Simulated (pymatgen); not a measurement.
# Which form of AlV₃?

AlV₃ is shown here in two structures: cubic Pm3̄n with a = 4.790 Å, and orthorhombic Cmmm with a = 3.087 Å, b = 4.288 Å and c = 8.471 Å; both cells were computed by DFT. Both are simulations from the crystal structure: Mo Kα radiation (0.7107 Å), from 1° to 30°, kinematic theory, B factors of 0.4 to 0.5 Å². Lines under 2 % of the strongest are left out.

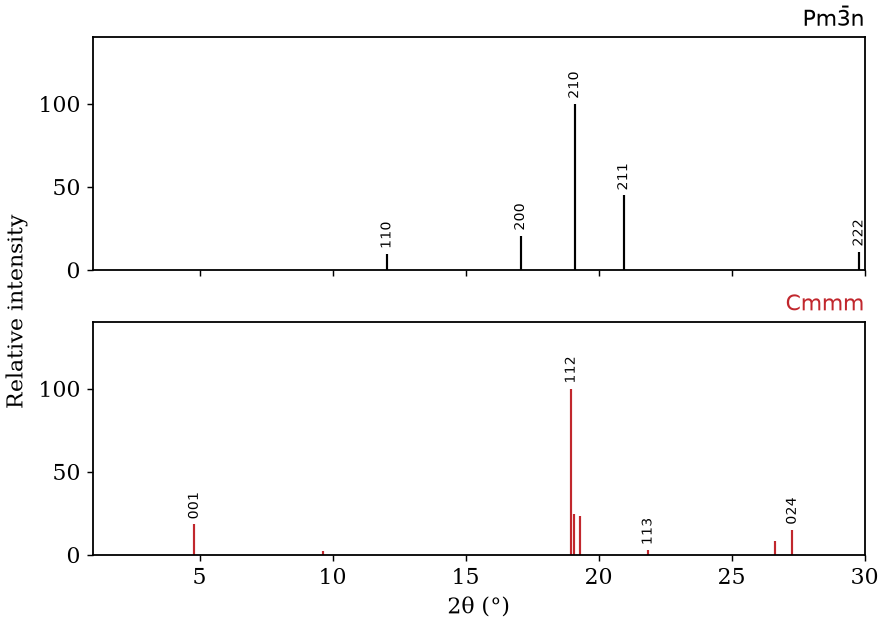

A line at 20.94° (45 %) points to Pm3̄n: Cmmm has none within 0.6° of it. The Pm3̄n form takes 13.7 Å³ an atom, the Cmmm form 14.0 Å³. The simulation doesn't tell which of the two is stable.

Run times and hardware (pymatgen, X-ray powder pattern, AlV3): 2 runs, 1.5 s each, on 1 thread of Arm Neoverse V1, shared host.
